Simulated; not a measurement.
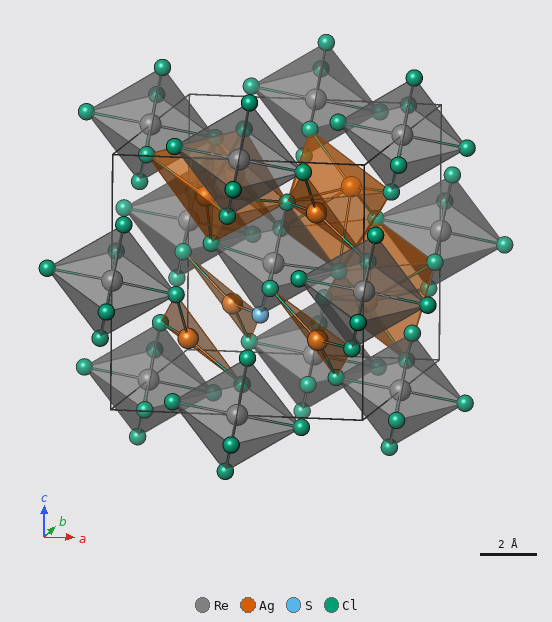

*The structure (polyhedral view of the cell of the calculation, seen slightly off an axis; polyhedra are completed across the faces of the cell).*

## Single-point calculation, with input and output: Re₄Ag₈SCl₂₃ (charge +1) (part 1 of 3)

- system: Re₄Ag₈SCl₂₃ (defect cell, 36 atoms in the cell, total charge +1)
- method: DFT PBE, scalar-relativistic, plane waves, PAW, spin-polarised

The structure derives from an entry of the Crystallography Open Database. Figures and captions count atoms from 1; the log counts them from 0 in places.

Input:
```yaml
crystal:
  lattice:
    - [-6.5733, -3.795097, 5.577]
    - [6.5733, -3.795097, 5.577]
    - [0.0, 7.590193, 5.577]
  atoms:
    - { symbol: Re, position: [0.4890441978, 0.5046170578, 0.4753774634], spin: 0.89 }
    - { symbol: Re, position: [0.0016698768, 0.0013804049, 0.5054646866], spin: -1.65 }
    - { symbol: Re, position: [-0.0022899871, 0.5009067927, -0.0007568393], spin: -1.68 }
    - { symbol: Re, position: [0.5034420207, -0.0037206387, 0.0017270483], spin: -1.66 }
    - { symbol: Ag, position: [0.7284982239, 0.727732156, 0.732220468] }
    - { symbol: Ag, position: [0.2867896846, 0.2814703743, 0.7830100317] }
    - { symbol: Ag, position: [0.2539032444, 0.745467605, 0.250181259], spin: 0.2 }
    - { symbol: Ag, position: [0.745225203, 0.2473327618, 0.2451583801] }
    - { symbol: Ag, position: [0.2342084108, 0.2354025843, 0.2335926234] }
    - { symbol: Ag, position: [0.7791069068, 0.7746241934, 0.271201163], spin: 0.2 }
    - { symbol: Ag, position: [0.7366634098, 0.2457414964, 0.7441638405] }
    - { symbol: Ag, position: [0.2560030933, 0.7515869769, 0.7514230058] }
    - { symbol: S, position: [0.4246666124, 0.5487946524, 0.2601645589], spin: 0.2 }
    - { symbol: Cl, position: [0.9393253966, 0.0546027966, 0.2650426391] }
    - { symbol: Cl, position: [0.9400020033, 0.5535393985, 0.7611325551], spin: -0.06 }
    - { symbol: Cl, position: [0.4412861346, 0.0523636382, 0.7645373494], spin: -0.05 }
    - { symbol: Cl, position: [0.260401464, 0.4424979568, 0.5586310466], spin: 0.2 }
    - { symbol: Cl, position: [0.7619899021, 0.9410157456, 0.5585868727] }
    - { symbol: Cl, position: [0.7607796255, 0.4420813255, 0.0534047097], spin: -0.06 }
    - { symbol: Cl, position: [0.2637143767, 0.9401470999, 0.0562945229] }
    - { symbol: Cl, position: [0.5498691023, 0.2628254257, 0.4359773712], spin: 0.2 }
    - { symbol: Cl, position: [0.0516766721, 0.7627856312, 0.4413045619] }
    - { symbol: Cl, position: [0.0558016575, 0.2631920573, 0.9397536779], spin: -0.05 }
    - { symbol: Cl, position: [0.5524425694, 0.7589486129, 0.9419302041], spin: -0.06 }
    - { symbol: Cl, position: [0.5580302783, 0.4489730902, 0.729698206] }
    - { symbol: Cl, position: [0.0629604581, 0.9453443677, 0.7402477539], spin: -0.07 }
    - { symbol: Cl, position: [0.0596117437, 0.4472392116, 0.2379657961] }
    - { symbol: Cl, position: [0.5599137328, 0.9400104977, 0.2397221466], spin: -0.06 }
    - { symbol: Cl, position: [0.7314132387, 0.5593611924, 0.4406476019], spin: 0.2 }
    - { symbol: Cl, position: [0.2376522869, 0.0609233353, 0.4465873598], spin: -0.06 }
    - { symbol: Cl, position: [0.2377130568, 0.558183995, 0.9444965491] }
    - { symbol: Cl, position: [0.7397853108, 0.0588945192, 0.9475398687], spin: -0.06 }
    - { symbol: Cl, position: [0.4462405001, 0.7407075756, 0.5540567524], spin: 0.2 }
    - { symbol: Cl, position: [0.9449815775, 0.2373737743, 0.5638377241], spin: -0.06 }
    - { symbol: Cl, position: [0.9488817056, 0.7391664598, 0.058060857], spin: -0.06 }
    - { symbol: Cl, position: [0.4499963233, 0.2358616621, 0.0625830205] }
magnetization:
  spin_polarized: true
total_charge: 1
basis:
  ecutwfc: 420
  fft_grid_basis: typed
kpoints:
  mp_grid: { grid: [3, 3, 3] }
hamiltonian:
  xc: pbe
scf:
  occupations: { method: gaussian, width: 0.05 }
output:
  forces: true
  stress: false
  eigenvalues: true
  bader: true
  write_density: true
  volumetric_format: npy
  populations: true
```

Run on 4 threads of Arm Neoverse V1, 24 GiB of memory available, shared host.

Launched with:
```bash
dft run input.yaml --threads 4 --pin off --max-ram 10240MiB --backend cpu --events-out ev --progress --plain --runs-dir out
```

What the program printed:
```
Engine: dft, aarch64-unknown-linux-gnu
Pseudopotentials: kind: paw
Pseudopotential: Re, paw, valence charge 15, recommended cutoff 420 eV (normal), Re.paw
Pseudopotential: Ag, paw, valence charge 19, recommended cutoff 420 eV (normal), Ag.paw
Pseudopotential: S, paw, valence charge 6, recommended cutoff 420 eV (normal), S.paw
Pseudopotential: Cl, paw, valence charge 7, recommended cutoff 420 eV (normal), Cl.paw
Functional definition: PBE
  parameter kappa = 0.804
  parameter beta = 0.06672455060314922
  exchange = pbe_x(kappa = kappa, mu = beta*pi^2/3)
  correlation = pbe_c(beta = beta)
Crystal: 36 atoms, lattice volume = 834.753 Å³
Basis set: ecut = 420 eV, 16303 PW (Γ), exchange–correlation on 128×128×128 points (8 copies of the dense FFT grid, shifted against one another)
Bands: 232, of which v1, the nominal top of the filled ones, is band 189 counted from 1 (188 counted from 0)
Symmetry: 1 space group operations
Space group: P1 (ITA 1), of the structure as read, at distance tolerance 9.4e-5 Å
Magnetic group: BNS 1.1 (UNI 1), of the structure as read, at distance tolerance 9.4e-5 Å
k-points: 14 of 27 (time reversal used)
Non-local potential: Re, projectors of the file, l = 0: 3, l = 1: 2, l = 2: 2, l = 3: 1
Non-local potential: Ag, projectors of the file, l = 0: 3, l = 1: 2, l = 2: 2, l = 3: 1
Non-local potential: S, projectors of the file, l = 0: 2, l = 1: 2, l = 2: 2
Non-local potential: Cl, projectors of the file, l = 0: 2, l = 1: 2, l = 2: 2
PAW form: soft (Blöchl's): semilocal exchange-correlation on the pseudo side does not see the compensation charge
PAW one-centre angular grid: Re, 590 points (default); XC on 64 Gauss nodes
PAW one-centre angular grid: Ag, 590 points (default); XC on 64 Gauss nodes
PAW one-centre angular grid: S, 110 points (default); XC on 64 Gauss nodes
PAW one-centre angular grid: Cl, 110 points (default); XC on 64 Gauss nodes
Initial density: superposition of atomic densities (chi_scale 0.1, normalization cell, long waves kept (reshape's long-wave potential 0.19 eV rms))
Starting moments: Σ|m| = 7.93 μB on 22 of 36 sites
Initial wavefunctions: pseudopotential atomic-orbital guess
Functional: x = pbe(κ = 0.804, μ = 0.2195149727645171), c = pbe(β = 0.06672455060314922)
SCF iter   1: F=—  HF=-129970.391951 eV  |F-HF|=—  |Δ(HF+E_count)|=         —  Δρ=3.87e-2 (↑3.75e-2 ↓3.87e-2)  dr2=7.36e1  dr2_m=6.02e-1  M=-5.386 μB ∫|m|=8.555 μB  β_m=0.30  ethr=3.10e-3  ⟨swp⟩=5.6  Hψ=24218  notcnv=0  defer=412
Mixer restart at iter 1: flushing history
preconditioner: auto → Kerker (q_TF=auto, 2.391 Å⁻¹)  [metal: Δε(μ)=0.006 eV  Ē_g=10.162 eV  σ=0.050 eV  W_gap=0.07  n_scr=190 (ndim 8)  ℏωp=21.6 eV  f_vac=0.026  D(μ)=19.57/eV (n_scr^D=122)]
spin=Collinear: Kerker preconditioning applied to the charge; magnetization (m = ρ↑ − ρ↓) channel mixes plain (no charge-response kernel on spin).
SCF iter   2: F=—  HF=-129958.388810 eV  |F-HF|=—  |Δ(HF+E_count)|=    1.20e1  Δρ=2.34e-2 (↑2.19e-2 ↓2.34e-2)  dr2=3.23e1  dr2_m=4.17e-1  M=-5.782 μB ∫|m|=9.107 μB  β_m=0.51  ethr=3.10e-3  ⟨swp⟩=2.2  Hψ=10988  notcnv=0  defer=973
SCF iter   3: F=—  HF=-129950.960942 eV  |F-HF|=—  |Δ(HF+E_count)|=    7.43e0  Δρ=7.22e-3 (↑6.84e-3 ↓7.22e-3)  dr2=3.08e0  dr2_m=6.26e-2  M=-6.350 μB ∫|m|=9.954 μB  β_m=0.76  ethr=3.10e-3  ⟨swp⟩=3.0  Hψ=11690  notcnv=0  defer=949
SCF iter   4: F=—  HF=-129951.651898 eV  |F-HF|=—  |Δ(HF+E_count)|=   6.91e-1  Δρ=4.29e-3 (↑4.29e-3 ↓3.06e-3)  dr2=6.73e-1  dr2_m=4.78e-2  M=-7.239 μB ∫|m|=10.349 μB  β_m=0.88  ethr=8.15e-4  ⟨swp⟩=2.8  Hψ=12010  notcnv=0  defer=939
SCF iter   5: F=—  HF=-129951.637064 eV  |F-HF|=—  |Δ(HF+E_count)|=   1.48e-2  Δρ=1.94e-3 (↑1.94e-3 ↓1.72e-3)  dr2=2.03e-1  dr2_m=8.19e-3  M=-7.765 μB ∫|m|=10.482 μB  β_m=0.94  ethr=1.78e-4  ⟨swp⟩=3.6  Hψ=11592  notcnv=0  defer=939
SCF iter   6: F=—  HF=-129951.673234 eV  |F-HF|=—  |Δ(HF+E_count)|=   3.62e-2  Δρ=9.27e-4 (↑7.60e-4 ↓9.27e-4)  dr2=7.63e-2  dr2_m=6.25e-4  M=-7.696 μB ∫|m|=10.365 μB  β_m=0.97  ethr=5.36e-5  ⟨swp⟩=2.0  Hψ=11520  notcnv=0  defer=955
SCF iter   7: F=—  HF=-129951.671536 eV  |F-HF|=—  |Δ(HF+E_count)|=   1.70e-3  Δρ=5.17e-4 (↑5.17e-4 ↓4.84e-4)  dr2=1.96e-2  dr2_m=1.99e-4  M=-7.658 μB ∫|m|=10.321 μB  β_m=0.98  ethr=2.02e-5  ⟨swp⟩=2.0  Hψ=11545  notcnv=0  defer=955
SCF iter   8: F=—  HF=-129951.676660 eV  |F-HF|=—  |Δ(HF+E_count)|=   5.12e-3  Δρ=4.93e-4 (↑4.93e-4 ↓4.28e-4)  dr2=9.10e-3  dr2_m=3.79e-4  M=-7.620 μB ∫|m|=10.300 μB  β_m=0.95  ethr=5.19e-6  ⟨swp⟩=2.0  Hψ=11672  notcnv=0  defer=955
SCF iter   9: F=—  HF=-129951.677379 eV  |F-HF|=—  |Δ(HF+E_count)|=   7.20e-4  Δρ=2.41e-4 (↑2.41e-4 ↓1.89e-4)  dr2=3.09e-3  dr2_m=1.12e-4  M=-7.624 μB ∫|m|=10.306 μB  β_m=0.98  ethr=2.41e-6  ⟨swp⟩=2.0  Hψ=11652  notcnv=0  defer=955
SCF iter  10: F=—  HF=-129951.677615 eV  |F-HF|=—  |Δ(HF+E_count)|=   2.36e-4  Δρ=1.15e-4 (↑1.15e-4 ↓9.36e-5)  dr2=8.31e-4  dr2_m=9.13e-6  M=-7.609 μB ∫|m|=10.307 μB  β_m=0.99  ethr=8.18e-7  ⟨swp⟩=2.0  Hψ=11466  notcnv=0  defer=955
SCF iter  11: F=—  HF=-129951.677963 eV  |F-HF|=—  |Δ(HF+E_count)|=   3.47e-4  Δρ=7.01e-5 (↑7.01e-5 ↓6.00e-5)  dr2=2.32e-4  dr2_m=5.55e-6  M=-7.615 μB ∫|m|=10.314 μB  β_m=0.99  ethr=2.20e-7  ⟨swp⟩=2.0  Hψ=10789  notcnv=0  defer=955
SCF iter  12: F=—  HF=-129951.678026 eV  |F-HF|=—  |Δ(HF+E_count)|=   6.38e-5  Δρ=4.57e-5 (↑4.57e-5 ↓3.69e-5)  dr2=1.01e-4  dr2_m=2.18e-6  M=-7.620 μB ∫|m|=10.316 μB  β_m=1.00  ethr=6.14e-8  ⟨swp⟩=2.0  Hψ=11427  notcnv=0  defer=955
SCF iter  13: F=—  HF=-129951.678028 eV  |F-HF|=—  |Δ(HF+E_count)|=   1.89e-6  Δρ=2.28e-5 (↑2.28e-5 ↓2.14e-5)  dr2=3.91e-5  dr2_m=1.66e-7  M=-7.621 μB ∫|m|=10.315 μB  β_m=1.00  ethr=2.68e-8  ⟨swp⟩=2.0  Hψ=11461  notcnv=0  defer=955
SCF iter  14: F=—  HF=-129951.678192 eV  |F-HF|=—  |Δ(HF+E_count)|=   1.63e-4  Δρ=1.60e-5 (↑1.60e-5 ↓1.26e-5)  dr2=1.60e-5  dr2_m=2.83e-7  M=-7.618 μB ∫|m|=10.314 μB  β_m=1.00  ethr=1.03e-8  ⟨swp⟩=2.0  Hψ=11175  notcnv=0  defer=955
SCF iter  15: F=—  HF=-129951.678192 eV  |F-HF|=—  |Δ(HF+E_count)|=   5.90e-7  Δρ=9.22e-6 (↑9.22e-6 ↓8.02e-6)  dr2=7.49e-6  dr2_m=6.33e-8  M=-7.618 μB ∫|m|=10.314 μB  β_m=1.00  ethr=4.23e-9  ⟨swp⟩=2.1  Hψ=11218  notcnv=0  defer=955
SCF iter  16: F=—  HF=-129951.678191 eV  |F-HF|=—  |Δ(HF+E_count)|=   8.02e-7  Δρ=5.97e-6 (↑5.97e-6 ↓4.79e-6)  dr2=2.82e-6  dr2_m=3.61e-8  M=-7.618 μB ∫|m|=10.315 μB  β_m=1.00  ethr=1.98e-9  ⟨swp⟩=2.3  Hψ=10199  notcnv=0  defer=955
SCF iter  17: F=—  HF=-129951.678191 eV  |F-HF|=—  |Δ(HF+E_count)|=   2.53e-8  Δρ=4.55e-6 (↑4.55e-6 ↓3.63e-6)  dr2=8.83e-7  dr2_m=3.28e-8  M=-7.619 μB ∫|m|=10.315 μB  β_m=1.00  ethr=7.46e-10  ⟨swp⟩=2.0  Hψ=11462  notcnv=0  defer=955
SCF iter  18: F=—  HF=-129951.678191 eV  |F-HF|=—  |Δ(HF+E_count)|=   9.34e-8  Δρ=2.23e-6 (↑2.23e-6 ↓2.06e-6)  dr2=2.89e-7  dr2_m=2.19e-9  M=-7.618 μB ∫|m|=10.315 μB  β_m=1.00  ethr=2.34e-10  ⟨swp⟩=2.0  Hψ=11798  notcnv=0  defer=955
SCF iter  19: F=—  HF=-129951.678192 eV  |F-HF|=—  |Δ(HF+E_count)|=   6.21e-8  Δρ=1.30e-6 (↑1.30e-6 ↓1.23e-6)  dr2=9.00e-8  dr2_m=2.98e-10  M=-7.619 μB ∫|m|=10.315 μB  β_m=0.94  ethr=7.66e-11  ⟨swp⟩=2.0  Hψ=11797  notcnv=0  defer=955
SCF iter  20: F=—  HF=-129951.678192 eV  |F-HF|=—  |Δ(HF+E_count)|=   1.48e-8  Δρ=1.23e-6 (↑1.23e-6 ↓1.11e-6)  dr2=1.32e-7  dr2_m=9.64e-10  M=-7.619 μB ∫|m|=10.315 μB  β_m=0.97  ethr=2.38e-11  ⟨swp⟩=2.0  Hψ=11799  notcnv=0  defer=955
SCF iter  21: F=-129951.678192 eV  HF=-129951.678192 eV  |F-HF|=1.51e-8  |Δ(HF+E_count)|=   3.87e-9  Δρ=6.69e-7 (↑6.69e-7 ↓4.32e-7)  dr2=1.80e-8  dr2_m=8.72e-10  M=-7.618 μB ∫|m|=10.315 μB  ethr=2.38e-11  ⟨swp⟩=11.4  Hψ=28628  notcnv=0
SCF 1 converged in 21 iterations: F = -129951.678192 eV  dr2 = 1.80e-8
  greatest PAW one-centre occupation: 1.000 electrons in one spin orbital (limit 2), on the Ag atom at site 6 (counted from 0), in its partial waves of l = 0
```

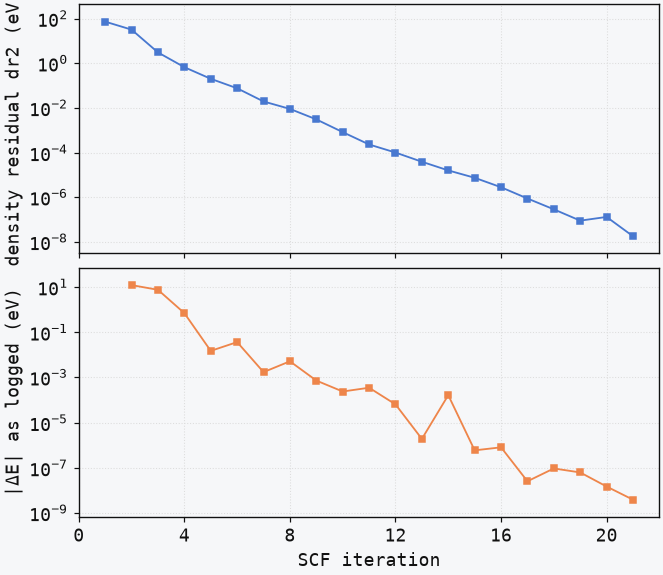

*Convergence of the self-consistent field: density residual dr2 and size of the energy change against the SCF iteration.*

The residual falls almost steadily, with no more than small rises.

```
WARN: an SCF from ferrimagnetic starting moments (2.00, -2.10, -2.11, 2.13, 0.00, 0.00, 0.20, 0.00, 0.00, 0.20, 0.00, 0.00, 0.20, 0.00, -0.06, -0.05, 0.20, 0.00, -0.06, 0.00, 0.20, 0.00, -0.05, -0.06, 0.00, -0.07, 0.00, -0.06, 0.20, -0.06, 0.00, -0.06, 0.20, -0.06, -0.06, 0.00 Bohr magnetons, atom by atom) was not made, by what the run has read of turns of its moments that order reads lower: the deck asks for what bars it, or types moments that do (magnetization.spin_polarized, in the input reference, names some of the keys), or the run goes by scf.lower_state_search: light, the default, which as a rule tries one only behind a close that has lost an order of both signs, or on which an open d or half-filled 4f shell of a PAW file has lost a moment that was set nearer to Hund's than to what is left; or, under a Hubbard U, one that names an f shell that the input leaves bare beside given moments, or a larger moment for a shell of low spin that is given one. standard, with a start from the atoms, tries one behind each close (in a relaxation, ahead of its steps or at their end). To set out from that order, type those moments (crystal.atoms[].spin; where shells were raised to Hund's moment, beside crystal.symmetry.detect: false) under scf.lower_state_search: light. The bands of the close that named these starting moments, or of the one ahead of a search that led to it (under cold or Methfessel-Paxton smearing those of the Gaussian ahead of it) read a cost of -79.89 meV for the turn to them, carried on from a small turn (-79.89 by the pairs of d shells alone)
SCF converged after 21 iterations
Magnetization: -7.6184 μB (185.1908 up, 192.8092 down)
Absolute magnetization: 10.3141 μB (∫|ρ↑−ρ↓|, with the PAW one-centre terms)
Spin contamination: 1.0825 ħ² per cell (⟨S²⟩ above its minimum at these occupations)
```

The run behind this (36 atoms in its input) needed 12 min of wall time on 4 threads of Arm Neoverse V1. The machine was shared with other jobs. The program was a development build.
